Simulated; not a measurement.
# Geometry relaxation, with input and output: Th₃B₂C₃ (part 1 of 2)

- system: Th₃B₂C₃ (P2/m, 8 atoms in the cell)
- method: DFT PBE, scalar-relativistic, plane waves, PAW, no spin polarisation

The structure derives from a Materials Project entry.

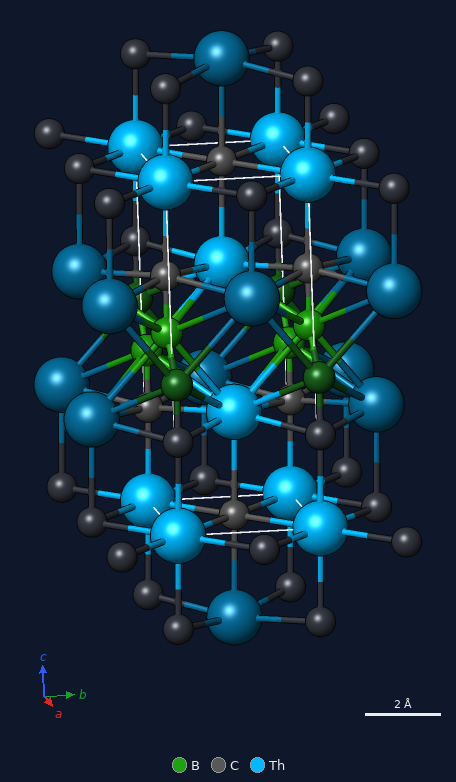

The input geometry (ball-and-stick view of the cell of the calculation, seen slightly off an axis; neighbours outside the cell are drawn fainter).

### The input
```yaml
crystal:
  lattice:
    - [3.8425819683, 0.0, 0.0]
    - [0.0, 3.8960739961, 0.0]
    - [-1.6087393382, 0.0, 9.3687435046]
  atoms:
    - { symbol: B, position: [0.86098483, 0.0, 0.5600609] }
    - { symbol: B, position: [0.13901517, 0.0, 0.4399391] }
    - { symbol: C, position: [0.5, 0.5, 0.0] }
    - { symbol: C, position: [0.88537505, 0.0, 0.72433006] }
    - { symbol: C, position: [0.11462495, 0.0, 0.27566994] }
    - { symbol: Th, position: [0.0, 0.0, 0.0] }
    - { symbol: Th, position: [0.37934789, 0.5, 0.69784558] }
    - { symbol: Th, position: [0.62065211, 0.5, 0.30215442] }
basis:
  ecutwfc: 420
  ecutrho_ratio: 4
kpoints:
  mp_grid: { grid: [6, 6, 2] }
hamiltonian:
  xc: pbe
scf:
  occupations: { method: gaussian, width: 0.05 }
output:
  forces: true
  stress: true
  eigenvalues: true
relax:
  f_tol: 0.04
  max_steps: 40
  cell: { stress_tol: 0.4, fix: [volume] }
```

Launch command:
```bash
dft run input.yaml --threads 8 --pin off --max-ram 12288MiB --backend cpu --events-out ev --progress --plain --runs-dir out
```

### Log
```
Engine: dft, aarch64-unknown-linux-gnu
Pseudopotentials: kind: paw
Pseudopotential: B, paw, valence charge 3, recommended cutoff 420 eV (normal), B.paw
Pseudopotential: C, paw, valence charge 4, recommended cutoff 420 eV (normal), C.paw
Pseudopotential: Th, paw, valence charge 12, recommended cutoff 420 eV (normal), Th.paw
Functional definition: PBE
  parameter kappa = 0.804
  parameter beta = 0.06672455060314922
  exchange = pbe_x(kappa = kappa, mu = beta*pi^2/3)
  correlation = pbe_c(beta = beta)
Crystal: 8 atoms, lattice volume = 140.259 Å³
Basis set: ecut = 420 eV, 2767 PW (Γ), exchange–correlation on 54×54×128 points (8 copies of the dense FFT grid, shifted against one another)
Bands: 35, of which v1, the nominal top of the filled ones, is band 27 counted from 1 (26 counted from 0)
Symmetry: 4 space group operations
Space group: P2/m (ITA 10), of the structure as read, at distance tolerance 5.2e-5 Å
k-points: 32 of 72
Non-local potential: B, projectors of the file, l = 0: 2, l = 1: 2, l = 2: 1
Non-local potential: C, projectors of the file, l = 0: 2, l = 1: 2, l = 2: 1
Non-local potential: Th, projectors of the file, l = 0: 3, l = 1: 2, l = 2: 2, l = 3: 3
PAW form: soft (Blöchl's): semilocal exchange-correlation on the pseudo side does not see the compensation charge
PAW one-centre angular grid: B, 110 points (default); XC on 64 Gauss nodes
PAW one-centre angular grid: C, 110 points (default); XC on 64 Gauss nodes
PAW one-centre angular grid: Th, 590 points (default); XC on 64 Gauss nodes
Initial density: superposition of atomic densities (neutral atoms: chi_scale 0, normalization atom), corrected by the library's trained network
Initial wavefunctions: pseudopotential atomic-orbital guess
Functional: x = pbe(κ = 0.804, μ = 0.2195149727645171), c = pbe(β = 0.06672455060314922)
SCF iter   1: F=—  HF=-40768.622567 eV  |F-HF|=—  |Δ(HF+E_count)|=         —  Δρ=6.91e-3  dr2=2.54e-1  ethr=1.77e-3  ⟨swp⟩=4.8  Hψ=4868  notcnv=0  defer=1
preconditioner: auto → Resta (q_TF=auto, 2.327 Å⁻¹)  ε∞=5.2  [insulator: Δε(μ)=0.076 eV  Ē_g=10.635 eV  σ=0.050 eV  W_gap=0.72  n_scr=30 (ndim 8)  ℏωp=21.7 eV  f_vac=0.000  D(μ)=2.21/eV (n_scr^D=10)  ε∞_Penn≈5.2]
SCF iter   2: F=—  HF=-40768.598772 eV  |F-HF|=—  |Δ(HF+E_count)|=   2.38e-2  Δρ=2.59e-3  dr2=1.04e-2  ethr=4.70e-4  ⟨swp⟩=2.5  Hψ=1558  notcnv=0  defer=64
preconditioner: auto → Kerker (q_TF=auto, 2.327 Å⁻¹)  [metal: Δε(μ)=0.016 eV  Ē_g=10.635 eV  σ=0.050 eV  W_gap=0.18  n_scr=30 (ndim 8)  ℏωp=21.7 eV  f_vac=0.000  D(μ)=3.30/eV (n_scr^D=20)]
SCF iter   3: F=—  HF=-40768.598313 eV  |F-HF|=—  |Δ(HF+E_count)|=   4.59e-4  Δρ=1.30e-3  dr2=3.92e-3  ethr=1.93e-5  ⟨swp⟩=2.2  Hψ=1269  notcnv=0  defer=74
SCF iter   4: F=—  HF=-40768.598136 eV  |F-HF|=—  |Δ(HF+E_count)|=   1.77e-4  Δρ=6.12e-4  dr2=6.01e-4  ethr=7.27e-6  ⟨swp⟩=2.0  Hψ=1495  notcnv=0  defer=74
SCF iter   5: F=—  HF=-40768.598026 eV  |F-HF|=—  |Δ(HF+E_count)|=   1.11e-4  Δρ=2.25e-4  dr2=8.09e-5  ethr=1.11e-6  ⟨swp⟩=2.0  Hψ=1490  notcnv=0  defer=74
SCF iter   6: F=—  HF=-40768.598041 eV  |F-HF|=—  |Δ(HF+E_count)|=   1.52e-5  Δρ=5.37e-5  dr2=7.31e-6  ethr=1.50e-7  ⟨swp⟩=2.0  Hψ=1582  notcnv=0  defer=75
SCF iter   7: F=—  HF=-40768.598041 eV  |F-HF|=—  |Δ(HF+E_count)|=   2.21e-7  Δρ=3.15e-5  dr2=2.75e-6  ethr=1.35e-8  ⟨swp⟩=2.1  Hψ=1695  notcnv=0  defer=75
SCF iter   8: F=-40768.598040 eV  HF=-40768.598040 eV  |F-HF|=6.10e-8  |Δ(HF+E_count)|=   3.92e-7  Δρ=5.65e-6  dr2=7.93e-8  ethr=1.85e-10  ⟨swp⟩=13.7  Hψ=6112  notcnv=0
SCF 1 converged in 8 iterations: F = -40768.598040 eV  dr2 = 7.93e-8
  greatest PAW one-centre occupation: 0.979 electrons in one spin orbital (limit 2), on the Th atom at site 5 (counted from 0), in its partial waves of l = 0
relax step   1: F+E_penalty+E_count = -40768.59804033 eV  Δ(F+E_penalty+E_count) = +0.000e0 eV  max|allowed force component| = 6.978e-1 eV/Å  Δτ_max = 0.0000 Å  P = -11.593 GPa  Ω = 140.259 Å³  fix = [volume]  reactions: volume -11.593 GPa  (8 SCF iters, dr2 threshold 1.00e-7 eV, accepted)
Basis set: ecut = 420 eV, 2751 PW (Γ), exchange–correlation on 54×54×128 points (8 copies of the dense FFT grid, shifted against one another)
Initial density: handed on by an earlier stage of this run
Initial wavefunctions: those handed on with the density
SCF iter   1: F=—  HF=-40768.925429 eV  |F-HF|=—  |Δ(HF+E_count)|=         —  Δρ=1.85e-2  dr2=3.92e0  ethr=3.10e-3  ⟨swp⟩=14.1  Hψ=6756  notcnv=0  defer=2
preconditioner: auto → Kerker (q_TF=auto, 2.327 Å⁻¹)  [metal: Δε(μ)=0.024 eV  Ē_g=10.697 eV  σ=0.050 eV  W_gap=0.26  n_scr=30 (ndim 8)  ℏωp=21.7 eV  f_vac=0.000  D(μ)=2.70/eV (n_scr^D=14)]
SCF iter   2: F=—  HF=-40768.655579 eV  |F-HF|=—  |Δ(HF+E_count)|=   2.70e-1  Δρ=8.60e-3  dr2=1.16e0  ethr=3.10e-3  ⟨swp⟩=2.2  Hψ=1634  notcnv=0  defer=49
SCF iter   3: F=—  HF=-40768.540451 eV  |F-HF|=—  |Δ(HF+E_count)|=   1.15e-1  Δρ=3.76e-3  dr2=1.50e-1  ethr=2.14e-3  ⟨swp⟩=2.2  Hψ=1224  notcnv=0  defer=66
SCF iter   4: F=—  HF=-40768.524387 eV  |F-HF|=—  |Δ(HF+E_count)|=   1.61e-2  Δρ=1.78e-3  dr2=7.57e-3  ethr=2.77e-4  ⟨swp⟩=2.8  Hψ=1782  notcnv=0  defer=98
SCF iter   5: F=—  HF=-40768.523014 eV  |F-HF|=—  |Δ(HF+E_count)|=   1.37e-3  Δρ=5.14e-4  dr2=4.88e-4  ethr=1.40e-5  ⟨swp⟩=2.0  Hψ=1432  notcnv=0  defer=98
SCF iter   6: F=—  HF=-40768.523051 eV  |F-HF|=—  |Δ(HF+E_count)|=   3.72e-5  Δρ=1.08e-4  dr2=2.02e-5  ethr=9.04e-7  ⟨swp⟩=2.1  Hψ=1524  notcnv=0  defer=98
SCF iter   7: F=—  HF=-40768.523055 eV  |F-HF|=—  |Δ(HF+E_count)|=   3.98e-6  Δρ=4.65e-5  dr2=5.63e-6  ethr=3.74e-8  ⟨swp⟩=2.0  Hψ=1706  notcnv=0  defer=98
SCF iter   8: F=-40768.523055 eV  HF=-40768.523055 eV  |F-HF|=2.35e-7  |Δ(HF+E_count)|=   9.29e-8  Δρ=1.82e-5  dr2=6.07e-7  ethr=1.48e-9  ⟨swp⟩=17.4  Hψ=7683  notcnv=0
SCF 2 converged in 8 iterations: F = -40768.523055 eV  dr2 = 6.07e-7
relax step   2: F+E_penalty+E_count = -40768.52305475 eV  Δ(F+E_penalty+E_count) = +7.499e-2 eV  max|allowed force component| = 8.959e-1 eV/Å  Δτ_max = 0.1950 Å  P = -8.952 GPa  Ω = 140.259 Å³  energy of the carried Pulay correction = +4.518e-17 eV  fix = [volume]  (8 SCF iters, dr2 threshold 8.00e-7 eV, rejected (line search))
Basis set: ecut = 420 eV, 2761 PW (Γ), exchange–correlation on 54×54×128 points (8 copies of the dense FFT grid, shifted against one another)
SCF iter   1: F=—  HF=-40768.838458 eV  |F-HF|=—  |Δ(HF+E_count)|=         —  Δρ=1.64e-2  dr2=2.44e0  ethr=3.10e-3  ⟨swp⟩=13.6  Hψ=6421  notcnv=0  defer=1
preconditioner: auto → Resta (q_TF=auto, 2.327 Å⁻¹)  ε∞=5.1  [insulator: Δε(μ)=0.067 eV  Ē_g=10.709 eV  σ=0.050 eV  W_gap=0.53  n_scr=34 (ndim 8)  ℏωp=21.7 eV  f_vac=0.000  D(μ)=2.36/eV (n_scr^D=10)  ε∞_Penn≈5.1]
SCF iter   2: F=—  HF=-40768.628509 eV  |F-HF|=—  |Δ(HF+E_count)|=   2.10e-1  Δρ=5.70e-3  dr2=4.20e-2  ethr=3.10e-3  ⟨swp⟩=2.6  Hψ=1658  notcnv=0  defer=70
preconditioner: auto → Kerker (q_TF=auto, 2.327 Å⁻¹)  [metal: Δε(μ)=0.027 eV  Ē_g=10.697 eV  σ=0.050 eV  W_gap=0.29  n_scr=34 (ndim 8)  ℏωp=21.7 eV  f_vac=0.000  D(μ)=3.00/eV (n_scr^D=18)]
SCF iter   3: F=—  HF=-40768.618547 eV  |F-HF|=—  |Δ(HF+E_count)|=   9.96e-3  Δρ=2.59e-3  dr2=9.49e-3  ethr=7.78e-5  ⟨swp⟩=2.5  Hψ=1560  notcnv=0  defer=86
SCF iter   4: F=—  HF=-40768.616309 eV  |F-HF|=—  |Δ(HF+E_count)|=   2.24e-3  Δρ=5.25e-4  dr2=8.84e-4  ethr=1.76e-5  ⟨swp⟩=2.0  Hψ=1491  notcnv=0  defer=86
SCF iter   5: F=—  HF=-40768.616203 eV  |F-HF|=—  |Δ(HF+E_count)|=   1.06e-4  Δρ=1.16e-4  dr2=5.18e-5  ethr=1.64e-6  ⟨swp⟩=2.4  Hψ=1626  notcnv=0  defer=86
SCF iter   6: F=—  HF=-40768.616219 eV  |F-HF|=—  |Δ(HF+E_count)|=   1.61e-5  Δρ=3.57e-5  dr2=2.93e-6  ethr=9.60e-8  ⟨swp⟩=2.1  Hψ=1323  notcnv=0  defer=86
SCF iter   7: F=—  HF=-40768.616220 eV  |F-HF|=—  |Δ(HF+E_count)|=   1.38e-6  Δρ=1.09e-5  dr2=3.37e-7  ethr=5.42e-9  ⟨swp⟩=2.1  Hψ=1573  notcnv=0  defer=86
SCF iter   8: F=—  HF=-40768.616220 eV  |F-HF|=—  |Δ(HF+E_count)|=   2.67e-8  Δρ=2.20e-6  dr2=1.02e-8  ethr=6.24e-10  ⟨swp⟩=2.0  Hψ=1471  notcnv=0  defer=86
SCF iter   9: F=-40768.616220 eV  HF=-40768.616220 eV  |F-HF|=3.13e-10  |Δ(HF+E_count)|=  9.39e-10  Δρ=5.52e-7  dr2=8.27e-10  ethr=9.48e-12  ⟨swp⟩=18.7  Hψ=6645  notcnv=0
the search or the solves at the SCF's close seem to have found levels that the self-consistency loop had missed (the run counts 1). By its estimate they hold under 1e-12 electrons; where the run keeps them, the occupations were computed again with them
SCF 3 converged in 9 iterations: F = -40768.616220 eV  dr2 = 8.27e-10
relax step   3: F+E_penalty+E_count = -40768.61622036 eV  Δ(F+E_penalty+E_count) = -1.818e-2 eV  max|allowed force component| = 1.275e0 eV/Å  Δτ_max = 0.0789 Å  P = -8.635 GPa  Ω = 140.259 Å³  fix = [volume]  reactions: volume -8.635 GPa  (9 SCF iters, accepted)
iter 1 solved again at ethr=8.53e-5 eV; its pass at ethr=3.10e-3 eV (dr2=4.61e-2 eV) is discarded
SCF iter   1: F=—  HF=-40768.691339 eV  |F-HF|=—  |Δ(HF+E_count)|=         —  Δρ=5.56e-3  dr2=4.51e-2  ethr=8.53e-5  ⟨swp⟩=1.3  Hψ=7016  notcnv=0
preconditioner: auto → Resta (q_TF=auto, 2.327 Å⁻¹)  ε∞=5.2  [insulator: Δε(μ)=0.059 eV  Ē_g=10.642 eV  σ=0.050 eV  W_gap=0.56  n_scr=30 (ndim 8)  ℏωp=21.7 eV  f_vac=0.000  D(μ)=2.70/eV (n_scr^D=14)  ε∞_Penn≈5.2]
SCF iter   2: F=—  HF=-40768.679520 eV  |F-HF|=—  |Δ(HF+E_count)|=   1.18e-2  Δρ=2.52e-3  dr2=7.86e-3  ethr=8.36e-5  ⟨swp⟩=2.0  Hψ=1723  notcnv=0
preconditioner: auto → Kerker (q_TF=auto, 2.327 Å⁻¹)  [metal: Δε(μ)=0.047 eV  Ē_g=10.664 eV  σ=0.050 eV  W_gap=0.46  n_scr=30 (ndim 8)  ℏωp=21.7 eV  f_vac=0.000  D(μ)=2.62/eV (n_scr^D=14)]
SCF iter   3: F=—  HF=-40768.677312 eV  |F-HF|=—  |Δ(HF+E_count)|=   2.21e-3  Δρ=7.97e-4  dr2=1.58e-3  ethr=1.46e-5  ⟨swp⟩=2.0  Hψ=1453  notcnv=0
SCF iter   4: F=—  HF=-40768.677042 eV  |F-HF|=—  |Δ(HF+E_count)|=   2.70e-4  Δρ=1.82e-4  dr2=2.06e-4  ethr=2.93e-6  ⟨swp⟩=2.0  Hψ=1502  notcnv=0
SCF iter   5: F=—  HF=-40768.677037 eV  |F-HF|=—  |Δ(HF+E_count)|=   5.03e-6  Δρ=6.89e-5  dr2=1.04e-5  ethr=3.82e-7  ⟨swp⟩=2.2  Hψ=1350  notcnv=0
SCF iter   6: F=—  HF=-40768.677036 eV  |F-HF|=—  |Δ(HF+E_count)|=   9.66e-7  Δρ=3.61e-5  dr2=5.03e-6  ethr=1.92e-8  ⟨swp⟩=2.0  Hψ=1523  notcnv=0
SCF iter   7: F=-40768.677036 eV  HF=-40768.677036 eV  |F-HF|=7.01e-9  |Δ(HF+E_count)|=   4.69e-7  Δρ=8.93e-6  dr2=9.53e-8  ethr=1.48e-9  ⟨swp⟩=8.7  Hψ=5821  notcnv=0
SCF 4 converged in 7 iterations: F = -40768.677036 eV  dr2 = 9.53e-8
relax step   4: F+E_penalty+E_count = -40768.67703564 eV  Δ(F+E_penalty+E_count) = -6.082e-2 eV  max|allowed force component| = 3.406e-1 eV/Å  Δτ_max = 0.0366 Å  P = -9.719 GPa  Ω = 140.259 Å³  fix = [volume]  reactions: volume -9.719 GPa  (7 SCF iters, dr2 threshold 8.00e-7 eV, accepted)
Basis set: ecut = 420 eV, 2757 PW (Γ), exchange–correlation on 54×54×128 points (8 copies of the dense FFT grid, shifted against one another)
iter 1 solved again at ethr=5.86e-6 eV; its pass at ethr=3.10e-3 eV (dr2=3.17e-3 eV) is discarded
SCF iter   1: F=—  HF=-40768.686367 eV  |F-HF|=—  |Δ(HF+E_count)|=         —  Δρ=1.27e-3  dr2=3.36e-3  ethr=5.86e-6  ⟨swp⟩=2.2  Hψ=6491  notcnv=0
preconditioner: auto → Kerker (q_TF=auto, 2.327 Å⁻¹)  [metal: Δε(μ)=0.052 eV  Ē_g=10.669 eV  σ=0.050 eV  W_gap=0.47  n_scr=30 (ndim 8)  ℏωp=21.7 eV  f_vac=0.000  D(μ)=2.65/eV (n_scr^D=14)]
SCF iter   2: F=—  HF=-40768.685842 eV  |F-HF|=—  |Δ(HF+E_count)|=   5.25e-4  Δρ=7.00e-4  dr2=1.10e-3  ethr=5.86e-6  ⟨swp⟩=1.8  Hψ=1147  notcnv=0
SCF iter   3: F=—  HF=-40768.685612 eV  |F-HF|=—  |Δ(HF+E_count)|=   2.30e-4  Δρ=1.77e-4  dr2=1.22e-4  ethr=2.04e-6  ⟨swp⟩=2.0  Hψ=1518  notcnv=0
SCF iter   4: F=—  HF=-40768.685607 eV  |F-HF|=—  |Δ(HF+E_count)|=   5.57e-6  Δρ=6.19e-5  dr2=1.01e-5  ethr=2.26e-7  ⟨swp⟩=2.0  Hψ=1510  notcnv=0
SCF iter   5: F=—  HF=-40768.685606 eV  |F-HF|=—  |Δ(HF+E_count)|=   7.98e-7  Δρ=2.77e-5  dr2=2.51e-6  ethr=1.87e-8  ⟨swp⟩=2.0  Hψ=1532  notcnv=0
SCF iter   6: F=-40768.685606 eV  HF=-40768.685606 eV  |F-HF|=3.76e-8  |Δ(HF+E_count)|=   2.63e-7  Δρ=6.99e-6  dr2=9.57e-8  ethr=1.48e-9  ⟨swp⟩=10.8  Hψ=5475  notcnv=0
SCF 5 converged in 6 iterations: F = -40768.685606 eV  dr2 = 9.57e-8
relax step   5: F+E_penalty+E_count = -40768.68560579 eV  Δ(F+E_penalty+E_count) = -8.570e-3 eV  max|allowed force component| = 2.525e-1 eV/Å  Δτ_max = 0.0167 Å  P = -9.451 GPa  Ω = 140.259 Å³  fix = [volume]  reactions: volume -9.451 GPa  (6 SCF iters, dr2 threshold 8.00e-7 eV, accepted)
iter 1 solved again at ethr=1.63e-5 eV; its pass at ethr=3.10e-3 eV (dr2=8.80e-3 eV) is discarded
SCF iter   1: F=—  HF=-40768.696422 eV  |F-HF|=—  |Δ(HF+E_count)|=         —  Δρ=2.43e-3  dr2=9.25e-3  ethr=1.63e-5  ⟨swp⟩=2.1  Hψ=6528  notcnv=0
preconditioner: auto → Kerker (q_TF=auto, 2.327 Å⁻¹)  [metal: Δε(μ)=0.047 eV  Ē_g=10.683 eV  σ=0.050 eV  W_gap=0.50  n_scr=30 (ndim 8)  ℏωp=21.7 eV  f_vac=0.000  D(μ)=2.41/eV (n_scr^D=14)]
SCF iter   2: F=—  HF=-40768.694697 eV  |F-HF|=—  |Δ(HF+E_count)|=   1.72e-3  Δρ=1.34e-3  dr2=2.95e-3  ethr=1.63e-5  ⟨swp⟩=2.0  Hψ=1166  notcnv=0
SCF iter   3: F=—  HF=-40768.694023 eV  |F-HF|=—  |Δ(HF+E_count)|=   6.74e-4  Δρ=2.34e-4  dr2=2.31e-4  ethr=5.47e-6  ⟨swp⟩=2.0  Hψ=1553  notcnv=0
SCF iter   4: F=—  HF=-40768.694004 eV  |F-HF|=—  |Δ(HF+E_count)|=   1.90e-5  Δρ=1.06e-4  dr2=2.90e-5  ethr=4.27e-7  ⟨swp⟩=2.0  Hψ=1508  notcnv=0
SCF iter   5: F=—  HF=-40768.694002 eV  |F-HF|=—  |Δ(HF+E_count)|=   2.60e-6  Δρ=3.15e-5  dr2=4.57e-6  ethr=5.36e-8  ⟨swp⟩=2.0  Hψ=1525  notcnv=0
SCF iter   6: F=-40768.694001 eV  HF=-40768.694002 eV  |F-HF|=1.60e-7  |Δ(HF+E_count)|=   2.73e-7  Δρ=8.82e-6  dr2=2.21e-7  ethr=1.48e-9  ⟨swp⟩=11.6  Hψ=5726  notcnv=0
SCF 6 converged in 6 iterations: F = -40768.694001 eV  dr2 = 2.21e-7
relax step   6: F+E_penalty+E_count = -40768.69400146 eV  Δ(F+E_penalty+E_count) = -8.396e-3 eV  max|allowed force component| = 5.307e-2 eV/Å  Δτ_max = 0.0358 Å  P = -8.912 GPa  Ω = 140.259 Å³  energy of the carried Pulay correction = +1.355e-16 eV  fix = [volume]  reactions: volume -8.912 GPa  (6 SCF iters, dr2 threshold 8.00e-7 eV, accepted)
Basis set: ecut = 420 eV, 2755 PW (Γ), exchange–correlation on 54×54×128 points (8 copies of the dense FFT grid, shifted against one another)
iter 1 solved again at ethr=5.96e-6 eV; its pass at ethr=3.10e-3 eV (dr2=3.22e-3 eV) is discarded
SCF iter   1: F=—  HF=-40768.693743 eV  |F-HF|=—  |Δ(HF+E_count)|=         —  Δρ=1.46e-3  dr2=3.31e-3  ethr=5.96e-6  ⟨swp⟩=2.1  Hψ=6807  notcnv=0  defer=1
preconditioner: auto → Kerker (q_TF=auto, 2.327 Å⁻¹)  [metal: Δε(μ)=0.029 eV  Ē_g=10.681 eV  σ=0.050 eV  W_gap=0.32  n_scr=30 (ndim 8)  ℏωp=21.7 eV  f_vac=0.000  D(μ)=2.93/eV (n_scr^D=16)]
SCF iter   2: F=—  HF=-40768.693120 eV  |F-HF|=—  |Δ(HF+E_count)|=   6.22e-4  Δρ=7.76e-4  dr2=9.41e-4  ethr=5.96e-6  ⟨swp⟩=2.0  Hψ=1401  notcnv=0
SCF iter   3: F=—  HF=-40768.692883 eV  |F-HF|=—  |Δ(HF+E_count)|=   2.37e-4  Δρ=1.75e-4  dr2=6.99e-5  ethr=1.74e-6  ⟨swp⟩=2.0  Hψ=1575  notcnv=0
SCF iter   4: F=—  HF=-40768.692864 eV  |F-HF|=—  |Δ(HF+E_count)|=   1.89e-5  Δρ=5.55e-5  dr2=5.07e-6  ethr=1.29e-7  ⟨swp⟩=2.0  Hψ=1585  notcnv=0
SCF iter   5: F=—  HF=-40768.692864 eV  |F-HF|=—  |Δ(HF+E_count)|=   1.02e-7  Δρ=1.63e-5  dr2=5.06e-7  ethr=9.39e-9  ⟨swp⟩=2.8  Hψ=1877  notcnv=0
SCF iter   6: F=—  HF=-40768.692864 eV  |F-HF|=—  |Δ(HF+E_count)|=   2.12e-8  Δρ=8.31e-6  dr2=2.08e-7  ethr=3.26e-10  ⟨swp⟩=10.5  Hψ=5707  notcnv=0
SCF iter   7: F=-40768.692864 eV  HF=-40768.692864 eV  |F-HF|=5.54e-9  |Δ(HF+E_count)|=   2.24e-8  Δρ=1.82e-6  dr2=1.03e-8  ethr=3.26e-10  ⟨swp⟩=4.0  Hψ=3217  notcnv=0
the search or the solves at the SCF's close seem to have found levels that the self-consistency loop had missed (the run counts 1). By its estimate they hold under 1e-12 electrons; where the run keeps them, the occupations were computed again with them
SCF 7 converged in 7 iterations: F = -40768.692864 eV  dr2 = 1.03e-8
relax step   7: F+E_penalty+E_count = -40768.69286422 eV  Δ(F+E_penalty+E_count) = +1.137e-3 eV  max|allowed force component| = 8.895e-2 eV/Å  Δτ_max = 0.0183 Å  P = -8.743 GPa  Ω = 140.259 Å³  fix = [volume]  (7 SCF iters, dr2 threshold 1.76e-7 eV, rejected (line search))
iter 1 solved again at ethr=3.52e-6 eV; its pass at ethr=3.10e-3 eV (dr2=1.90e-3 eV) is discarded
```

Time and hardware: the PBE fixed-volume relaxation behind this (8 atoms in its input) needed 21 s of wall time on 8 threads of Arm Neoverse V1, with a peak memory of 0.72 GiB. The host was shared, so the time is rough. The program was a development build.
